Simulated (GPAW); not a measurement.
# Near-edge structure at the K K edge of KCaF3 (Pm-3m)

Aim: the near-edge shape at the K K edge of KCaF3 (Pm-3m), and what the core hole does to it.

Calculated with GPAW 26.7.0; X-ray absorption from dipole matrix elements to empty bands, plane-wave PAW LDA.

### Step 1. Starting point

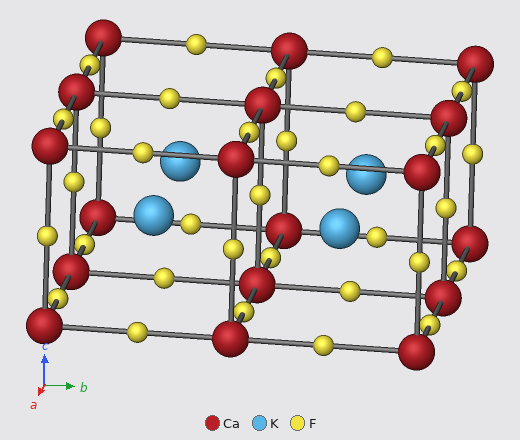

The starting structure, seen slightly off an axis (calcium red, potassium blue, fluorine yellow). 2×2×1 cells are drawn. Some periodic images of atoms are drawn too.

Coordinates:

```cif
data_structure
_symmetry_space_group_name_H-M 'P 1'
_symmetry_Int_Tables_number 1
_cell_length_a 4.4817
_cell_length_b 4.4817
_cell_length_c 4.4817
_cell_angle_alpha 90.000
_cell_angle_beta 90.000
_cell_angle_gamma 90.000
_cell_volume 90.02
loop_
_atom_site_label
_atom_site_type_symbol
_atom_site_fract_x
_atom_site_fract_y
_atom_site_fract_z
_atom_site_occupancy
Ca1 Ca 0.00000 0.00000 0.00000 1
K2 K 0.50000 0.50000 0.50000 1
F3 F 0.50000 0.00000 0.00000 1
F4 F 0.00000 0.00000 0.50000 1
F5 F 0.00000 0.50000 0.00000 1
```

### Step 2. The field without a hole

The ground state comes first: it tells whether the system has a gap, which decides how the excited electron is treated.

scf.py

```python
import numpy as np
from ase import Atoms
from ase.parallel import parprint, paropen
from gpaw import GPAW, PW, FermiDirac, Mixer, MixerDif, setup_paths
from gpaw.test import gen
setup_paths.insert(0, '.')
gen('K', name='nch1s', xcname='LDA', corehole=(1, 0, 0), write_xml=True)
from gpaw.mpi import world
world.barrier()

atoms = Atoms('CaKF3',
    cell=[[4.481726, 0, 0],
     [0, 4.481726, 0],
     [0, 0, 4.481726]],
    scaled_positions=[[0, 0, 0],
     [0.5, 0.5, 0.5],
     [0.5, 0, 0],
     [0, 0, 0.5],
     [0, 0.5, 0]],
    pbc=True)
atoms.calc = calc = GPAW(legacy_gpaw=True, mode=PW(500, force_complex_dtype=True), xc='LDA', setups={1: 'nch1s'},
    kpts={'size': (6, 6, 6), 'gamma': True}, occupations=FermiDirac(0.05),
    charge=0, mixer=Mixer(0.1, 5, 50), maxiter=150,
    convergence={'density': 0.0001, 'eigenstates': 1e-6}, txt='scf.txt')
energy = atoms.get_potential_energy() + calc.get_reference_energy()
ef = calc.get_fermi_level()
out = dict(energy=energy, fermi=ef, forces=atoms.get_forces().tolist())
parprint(f'all-electron energy {energy:.4f} eV, Fermi level {ef:.4f} eV')
ev = np.array([[calc.get_eigenvalues(k, s) for k in range(len(calc.get_ibz_k_points()))] for s in range(calc.get_number_of_spins())])
out['homo'], out['lumo'], out['counts'] = ev[ev < ef].max(), ev[ev > ef].min(), sorted(set((ev < ef).sum((0, 2)).tolist()))
out['filled'] = (ev[:, 0] < ef).sum(1).tolist()
import json
with paropen('out.json', 'w') as f:
    json.dump(out, f)
```

Run with:

```
> OMP_NUM_THREADS=1 mpirun -n 4 gpaw python scf.py
```

Numbers of over 12 decimals in the logs are rounded to 6 here.

Output:

```text
Input parameters:
  convergence: {density: 0.0001,
                eigenstates: 1e-06}
  kpts: {gamma: True,
         size: (6, 6, 6)}
  maxiter: 150
  mixer: {backend: pulay,
          beta: 0.1,
          method: separate,
          nmaxold: 5,
          weight: 50}
  mode: {ecut: 500.0,
         force_complex_dtype: True,
         name: pw}
  occupations: {fixmagmom: False,
                name: fermi-dirac,
                width: 0.05}
  setups: {1: nch1s}

Initialize ...

[... PAW data sets ...]

Reference energy: -42903.959216  # eV

Spin-paired calculation

[... convergence settings ...]
Symmetries present (total): 48
  [... symmetry matrices ...]

216 k-points: 6 x 6 x 6 Monkhorst-Pack grid + [1/12,1/12,1/12]
20 k-points in the irreducible part of the Brillouin zone
       k-points in crystal coordinates                weights
   0:     0.00000000    0.00000000    0.00000000          1/216
   1:     0.16666667    0.00000000    0.00000000          6/216
   2:     0.16666667    0.16666667    0.00000000         12/216
   3:     0.16666667    0.16666667    0.16666667          8/216
   4:     0.33333333    0.00000000    0.00000000          6/216
   5:     0.33333333    0.16666667    0.00000000         24/216
   6:     0.33333333    0.16666667    0.16666667         24/216
   7:     0.33333333    0.33333333    0.00000000         12/216
   8:     0.33333333    0.33333333    0.16666667         24/216
   9:     0.33333333    0.33333333    0.33333333          8/216
          ...
  19:     0.50000000    0.50000000    0.50000000          1/216

Wave functions: Plane wave expansion
  Cutoff energy: 500.000 eV
  Number of coefficients (min, max): 2260, 2320
  Pulay-stress correction: 0.000000 eV/Ang^3 (de/decut=0.000000)
  Using FFTW library
  Wavefunction extrapolation:
    Improved wavefunction reuse through dual PAW basis

Occupation numbers: Fermi-Dirac:
  width: 0.0500  # eV

Eigensolver
   Davidson(niter=2)

Densities:
  Coarse grid: 24*24*24 grid
  Fine grid: 48*48*48 grid
  Total Charge: 0.000000

Density mixing:
  Method: separate
  Backend: pulay
  Linear mixing parameter: 0.1
  old densities: 5
  Width of damping distribution: 1.1
  Damping of long wavelength oscillations: 50

[... Hamiltonian set-up ...]
Number of atoms: 5
Number of atomic orbitals: 22
Number of bands in calculation: 22
Number of valence electrons: 40
Bands to converge: occupied

... initialized

Initializing position-dependent things.

Density initialized from atomic densities
Creating initial wave functions:
  22 bands from LCAO basis set

Positions:
   0 Ca     0.000000    0.000000    0.000000    ( 0.0000,  0.0000,  0.0000)
   1 K      2.240863    2.240863    2.240863    ( 0.0000,  0.0000,  0.0000)
   2 F      2.240863    0.000000    0.000000    ( 0.0000,  0.0000,  0.0000)
   3 F      0.000000    0.000000    2.240863    ( 0.0000,  0.0000,  0.0000)
   4 F      0.000000    2.240863    0.000000    ( 0.0000,  0.0000,  0.0000)

Unit cell:
           periodic     x           y           z      points  spacing
  1. axis:    yes    4.481726    0.000000    0.000000    24     0.1867
  2. axis:    yes    0.000000    4.481726    0.000000    24     0.1867
  3. axis:    yes    0.000000    0.000000    4.481726    24     0.1867

  Lengths:   4.481726   4.481726   4.481726
  Angles:   90.000000  90.000000  90.000000

Effective grid spacing dv^(1/3) = 0.1867

iter:   1   -29.096088
iter:   2   -28.359502   -0.82  -1.21
iter:   3   -27.607013   -0.60  -1.30
iter:   4   -27.582119   -0.86  -1.46
iter:   5   -27.471195   -1.41  -1.75
iter:   6   -27.467720   -3.54  -2.51
iter:   7   -27.467922c  -2.68  -2.69
iter:   8   -27.465503c  -2.81  -2.65
iter:   9   -27.464598c  -3.76  -3.00
iter:  10   -27.465156c  -3.68  -3.22
iter:  11   -27.464521c  -3.68  -3.07
iter:  12   -27.464518c  -5.25  -3.90
iter:  13   -27.464523c  -5.88  -3.91
iter:  14   -27.464524c  -6.58c -3.83
iter:  15   -27.464526c  -7.09c -3.80
iter:  16   -27.464528c  -7.50c -3.78
iter:  17   -27.464508c  -5.51  -3.75
iter:  18   -27.464507c  -6.25c -4.11c

Converged after 18 iterations.

Dipole moment: (-0.000000, -0.000000, 0.000000) |e|*Ang

Energy contributions relative to reference atoms: (reference = -42903.959216)

Kinetic:        +16.821546
Potential:      -16.014759
External:        +0.000000
XC:             -27.570619
Entropy (-ST):   -0.000000
Local:           -0.700675
SIC:             +0.000000
--------------------------
Free energy:    -27.464507
Extrapolated:   -27.464507

Showing only first 2 kpts
 Kpt  Band  Eigenvalues  Occupancy
  0    18     -1.27315    2.00000
  0    19     -1.27315    2.00000
  0    20      4.69988    0.00000
  0    21     14.55197    0.00000

  1    18     -1.30040    2.00000
  1    19     -1.30040    2.00000
  1    20      5.05555    0.00000
  1    21      7.89921    0.00000

Fermi level: 0.56845

Gap: 5.801 eV
Transition (v -> c):
  (s=0, k=19, n=19, [0.50, 0.50, 0.50]) -> (s=0, k=0, n=20, [0.00, 0.00, 0.00])
Direct/indirect transitions are different
Direct gap: 5.973 eV
Transition at: (s=0, k=0, n=19, [0.00, 0.00, 0.00])

Forces in eV/Ang:
  0 Ca    0.00000    0.00000    0.00000
  1 K    -0.00000   -0.00000   -0.00000
  2 F     0.00000   -0.00000    0.00000
  3 F    -0.00000    0.00000   -0.00000
  4 F     0.00000   -0.00000   -0.00000
Scalar-relativistic atomic LDA calculation for K (Potassium, Z=19)
Core hole in 1s state (1s occupation: 2.0)
600 radial gridpoints.
|------------------------------------------------|
|------------------------------------------------|
[... the atom generator's iteration count ...]

Energy contributions:
-------------------------
Kinetic:     +603.629459
XC:           -31.781403
Potential:  -1172.356607
-------------------------
Total:       -600.508551

state      eigenvalue         ekin         rmax
-----------------------------------------------
1s^2.0 :  -129.023652   173.465960        0.053
2s^2.0 :   -12.943555    28.374506        0.319
2p^6.0 :   -10.290743    27.445434        0.263
3s^2.0 :    -1.292727     5.171372        1.076
3p^6.0 :    -0.692304     4.089400        1.153
4s^1.0 :    -0.089213     0.396780        4.027
-----------------------------------------------
(units: Bohr and Hartree)

Generating PAW setup
Kinetic energy of the core from tauc = 570.654399
Cutoffs:
rc(s)=2.120
rc(p)=2.090
rc(d)=1.770
rc(vbar)=2.070
rc(comp)=2.090
rc(nct)=2.120

Kinetic energy of the core states: 568.353535
Charge: 0.0
Core electrons: 10.0
Valence electrons: 9.0
Pseudo-core charge: 0.000523
Shape function alpha=2.289
Pseudo-electron charge 7.262086
state    eigenvalue         norm
--------------------------------
3s(2) :    -1.292727     0.968078
4s(1) :    -0.089213     0.996153
3p(6) :    -0.692304     0.721542
*p    :     0.307696
*d    :     0.000000
--------------------------------

Diagonalizing with gridspacing h=0.050

state   all-electron     PAW
-------------------------------
3s:      -1.292727    -1.293301
3p:      -0.692304    -0.693571
*d:                    0.006385
*f:                    0.053587
-------------------------------
all-electron energy -42931.4237 eV, Fermi level 0.5685 eV
```

The job ended after 6.5 s (4 MPI ranks of AMD EPYC 9R14 (Zen 4), shared host; peak memory 0.19 GiB).

The mesh shows a gap of 5.80 eV, so the hole is first treated in a charged cell, without the excited electron.

### Step 3. Spectrum without a core hole, K atom 2

Without a hole the spectrum is the empty density of states of the right symmetry on the absorber, weighted by matrix elements. It needs only the small cell and serves as the baseline. The data set with a hole of occupation 0 only carries the core orbital.

The absorber has 12 F at 3.17 Å (cuboctahedral, site symmetry m-3m).

xas.py

```python
import numpy as np
from ase import Atoms
from ase.parallel import parprint, paropen
from gpaw import GPAW, PW, FermiDirac, Mixer, MixerDif, setup_paths
from gpaw.test import gen
setup_paths.insert(0, '.')
gen('K', name='nch1s', xcname='LDA', corehole=(1, 0, 0), write_xml=True)
from gpaw.mpi import world
world.barrier()

atoms = Atoms('CaKF3',
    cell=[[4.481726, 0, 0],
     [0, 4.481726, 0],
     [0, 0, 4.481726]],
    scaled_positions=[[0, 0, 0],
     [0.5, 0.5, 0.5],
     [0.5, 0, 0],
     [0, 0, 0.5],
     [0, 0.5, 0]],
    pbc=True)
atoms.calc = calc = GPAW(legacy_gpaw=True, mode=PW(500, force_complex_dtype=True), xc='LDA', setups={1: 'nch1s'},
    kpts={'size': (6, 6, 6), 'gamma': True}, occupations=FermiDirac(0.02),
    charge=0, mixer=Mixer(0.1, 5, 50), maxiter=150,
    convergence={'density': 0.0001, 'eigenstates': 1e-6}, txt='scf.txt')
energy = atoms.get_potential_energy() + calc.get_reference_energy()
ef = calc.get_fermi_level()
out = dict(energy=energy, fermi=ef, forces=atoms.get_forces().tolist())
parprint(f'all-electron energy {energy:.4f} eV, Fermi level {ef:.4f} eV')
ev = np.array([[calc.get_eigenvalues(k, s) for k in range(len(calc.get_ibz_k_points()))] for s in range(calc.get_number_of_spins())])
out['homo'], out['lumo'], out['counts'] = ev[ev < ef].max(), ev[ev > ef].min(), sorted(set((ev < ef).sum((0, 2)).tolist()))
out['filled'] = (ev[:, 0] < ef).sum(1).tolist()

from ase.units import Ha
from gpaw.xas import dipole_matrix_elements
nb = int(calc.get_number_of_electrons() / 2) + 57
top, nb = nb, nb + 8 + nb // 12
nscf = calc.fixed_density(kpts={'size': (5, 5, 5), 'gamma': True}, nbands=nb,
    convergence={'bands': top, 'eigenstates': 5e-3}, maxiter=60, txt='nscf.txt')
cell = atoms.cell.array
ops = [cell.T @ U.T @ np.linalg.inv(cell.T) for U in nscf.wfs.kd.symmetry.op_scc]
filled = [20]  # bands filled in the ground state, by spin
E = np.arange(-25, 34, 0.1)
fwhm = np.interp(E, [4, 25], [0.9, 3.5])
Y, X, zero, highest = 0, 0, 1e9, 1e9
for spin in range(nscf.get_number_of_spins()):
    wfs = nscf.wfs
    mine = wfs.bd.get_slice()  # this rank's bands
    A = dipole_matrix_elements(wfs.setups[1])
    eps = np.zeros((wfs.kd.nibzkpts, nb))
    d = np.zeros((3, A.shape[1], wfs.kd.nibzkpts, nb), complex)
    for kpt in wfs.kpt_u:
        if kpt.s == spin and 1 in kpt.P_ani:
            eps[kpt.k, mine] = kpt.eps_n * Ha
            d[:, :, kpt.k, mine] = (kpt.weight * wfs.nspins / 2) ** 0.5 * np.inner(A, kpt.P_ani[1])
    world.sum(eps)
    world.sum(d)
    T = np.einsum('amkn,bmkn->abkn', d, d.conj()).real
    T = sum(np.einsum('ai,ijkn,bj->abkn', R, T, R) for R in ops) / len(ops)
    empty = np.ones_like(eps, bool) & (np.arange(nb) >= filled[spin])
    zero, highest = min(zero, eps[empty].min()), min(highest, eps[:, top - 1].min())
    lines = [(eps, T, empty)] if spin == 0 else lines + [(eps, T, empty)]
for eps, T, empty in lines:
    f = np.einsum('aakn->akn', T).reshape(3, -1)
    x = eps.ravel() - zero
    w = np.interp(x, E, fwhm) / 2.35482
    g = np.exp(-0.5 * ((E[:, None] - x) / w) ** 2) / (w * (2 * np.pi) ** 0.5)
    Y = Y + (f * empty.ravel()) @ g.T
    X = X + (f * ~empty.ravel()) @ g.T
out.update(E=E.round(2).tolist(), xas=Y.tolist(), xes=X.tolist(), zero=zero, valid=highest - zero, nk=len(eps), nb=nb)
for i in range(0, len(E), 10):
    parprint(f'{E[i]:7.2f}', *(f'{v:10.3e}' for v in Y[:, i]))
import json
with paropen('out.json', 'w') as f:
    json.dump(out, f)
```

Run with:

```
> OMP_NUM_THREADS=1 mpirun -n 4 gpaw python xas.py
```

Output:

```text
Input parameters:
  convergence: {density: 0.0001,
                eigenstates: 1e-06}
  kpts: {gamma: True,
         size: (6, 6, 6)}
  maxiter: 150
  mixer: {backend: pulay,
          beta: 0.1,
          method: separate,
          nmaxold: 5,
          weight: 50}
  mode: {ecut: 500.0,
         force_complex_dtype: True,
         name: pw}
  occupations: {fixmagmom: False,
                name: fermi-dirac,
[...]
*p    :     0.307696
*d    :     0.000000
--------------------------------

Diagonalizing with gridspacing h=0.050

state   all-electron     PAW
-------------------------------
3s:      -1.292727    -1.293301
3p:      -0.692304    -0.693571
*d:                    0.006385
*f:                    0.053587
-------------------------------
all-electron energy -42931.4237 eV, Fermi level 0.5685 eV
[...]
32.00  1.321e-06  1.321e-06  1.321e-06
  33.00  1.197e-06  1.197e-06  1.197e-06
[key lines of the parts left out:]
Converged after 18 iterations.
Dipole moment: (0.000000, 0.000000, -0.000000) |e|*Ang
Free energy:    -27.464507
Fermi level: 0.56845
```

Run time: 9.5 s. Hardware: 4 MPI ranks; peak memory 0.22 GiB; 37 s of CPU time.

The K K spectrum, K atom 2, no core hole (energy from the lowest empty level; intensity scaled to a mean of 1 over the first 20 eV):

| E (eV) | intensity |
| --- | --- |
| -2.0 | 0.00 |
| -0.5 | 0.00 |
| 1.0 | 0.10 |
| 2.5 | 0.44 |
| 4.0 | 1.77 |
| 5.5 | 0.31 |
| 7.0 | 1.64 |
| 8.5 | 2.81 |
| 10.0 | 1.37 |
| 11.5 | 0.51 |
| 13.0 | 0.53 |
| 14.5 | 0.66 |
| 16.0 | 0.92 |
| 17.5 | 1.15 |
| 19.0 | 1.06 |
| 20.5 | 0.87 |
| 22.0 | 0.72 |
| 23.5 | 0.89 |
| 25.0 | 1.33 |
| 26.5 | 1.80 |
| 28.0 | 1.82 |
| 29.5 | 1.55 |
| 31.0 | 1.34 |

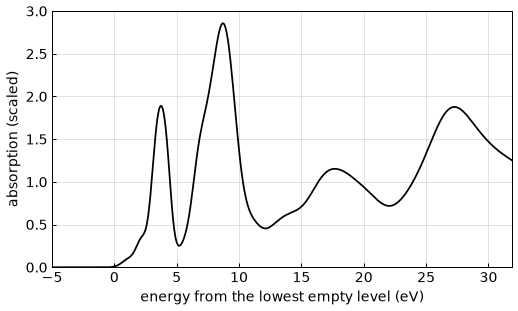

The K K edge, K atom 2, no core hole: main maxima at 3.7, 8.7 and 27.3 eV.

Main maxima below 30 eV (height): 3.7 eV (1.89), 8.7 eV (2.86), 17.7 eV (1.15) and 27.3 eV (1.88). A K edge sees empty p states on the absorber.

The same matrix elements for filled bands give the K K emission of K atom 2 (ground-state approximation; energy from the lowest empty level, largest value 1):

| E (eV) | emission |
| --- | --- |
| -24.0 | 0.00 |
| -22.5 | 0.00 |
| -21.0 | 0.00 |
| -19.5 | 0.00 |
| -18.0 | 0.00 |
| -16.5 | 0.13 |
| -15.0 | 0.19 |
| -13.5 | 0.00 |
| -12.0 | 0.00 |
| -10.5 | 0.00 |
| -9.0 | 0.00 |
| -7.5 | 0.00 |
| -6.0 | 0.00 |
| -4.5 | 0.00 |
| -3.0 | 0.00 |
| -1.5 | 0.00 |
| 0.0 | 0.00 |
| 1.5 | 0.00 |
| 3.0 | 0.00 |

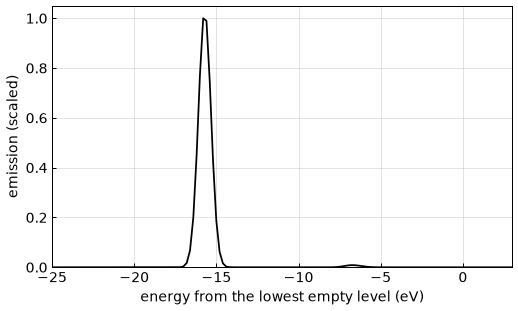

X-ray emission from the filled bands.

Emission maxima: -15.8 eV (1.00).

### Step 4. Reference energy of the supercell

The photon energy needs a difference of total energies, so the cell and mesh of the coming hole run are first run without a hole.

Changes to scf.py since step 2:

```diff
@@ -10,14 +10,19 @@
 
-atoms = Atoms('CaKF3',
-    cell=[[4.481726, 0, 0],
-     [0, 4.481726, 0],
-     [0, 0, 4.481726]],
+atoms = Atoms('Ca2K2F6',
+    cell=[[4.481726, 0, 4.481726],
+     [0, 4.481726, 4.481726],
+     [0, -4.481726, 4.481726]],
     scaled_positions=[[0, 0, 0],
-     [0.5, 0.5, 0.5],
-     [0.5, 0, 0],
-     [0, 0, 0.5],
-     [0, 0.5, 0]],
+     [0, 0.5, 0.5],
+     [0.5, 0.25, 0.75],
+     [0.5, 0.75, 0.25],
+     [0.5, 0.75, 0.75],
+     [0.5, 0.25, 0.25],
+     [0, 0.25, 0.25],
+     [0, 0.75, 0.75],
+     [0, 0.25, 0.75],
+     [0, 0.75, 0.25]],
     pbc=True)
-atoms.calc = calc = GPAW(legacy_gpaw=True, mode=PW(500, force_complex_dtype=True), xc='LDA', setups={1: 'nch1s'},
-    kpts={'size': (6, 6, 6), 'gamma': True}, occupations=FermiDirac(0.05),
+atoms.calc = calc = GPAW(legacy_gpaw=True, mode=PW(500, force_complex_dtype=True), xc='LDA', setups={2: 'nch1s'},
+    kpts={'size': (4, 4, 4), 'gamma': True}, occupations=FermiDirac(0.02),
     charge=0, mixer=Mixer(0.1, 5, 50), maxiter=150,
```

Run with:

```
> OMP_NUM_THREADS=1 mpirun -n 4 gpaw python scf.py
```

Output:

```text
Input parameters:
  convergence: {density: 0.0001,
                eigenstates: 1e-06}
  kpts: {gamma: True,
         size: (4, 4, 4)}
  maxiter: 150
  mixer: {backend: pulay,
          beta: 0.1,
          method: separate,
          nmaxold: 5,
          weight: 50}
  mode: {ecut: 500.0,
         force_complex_dtype: True,
         name: pw}
  occupations: {fixmagmom: False,
                name: fermi-dirac,
[...]
3s(2) :    -1.292727     0.968078
4s(1) :    -0.089213     0.996153
3p(6) :    -0.692304     0.721542
*p    :     0.307696
*d    :     0.000000
--------------------------------

Diagonalizing with gridspacing h=0.050

state   all-electron     PAW
-------------------------------
3s:      -1.292727    -1.293301
3p:      -0.692304    -0.693571
*d:                    0.006385
*f:                    0.053587
-------------------------------
all-electron energy -85862.8471 eV, Fermi level 0.5682 eV
[key lines of the parts left out:]
Converged after 19 iterations.
Dipole moment: (-0.000000, -0.000000, -0.000000) |e|*Ang
Free energy:    -54.928646
Fermi level: 0.56820
```

It took 12 s on 4 MPI ranks; peak memory 0.26 GiB.

Reference energy: -85862.847 eV with the cores included.

[end of part 1 of 3]

[Banner, clock and machine lines of the logs are left out without a mark of their own.]

[Logs are printed without paths, hosts, clocks, repeated set-up lines and the standing remarks that a program may print on its own settings, such as how far it seeks lower states.]

[Hosts, paths, dates, database ids (printed as entryN), source tags and the programs' standing remarks are cut or masked in the printed files.]

[Lists of maxima count a maximum above −3 eV only where it reaches 4 % of the highest in the window and stands out from its surroundings by 2 % of it (1.5 % where it reaches 55 %); shoulders and weaker maxima are passed over, and of the rest the first, up to two pre-edge ones and the few strongest are named.]
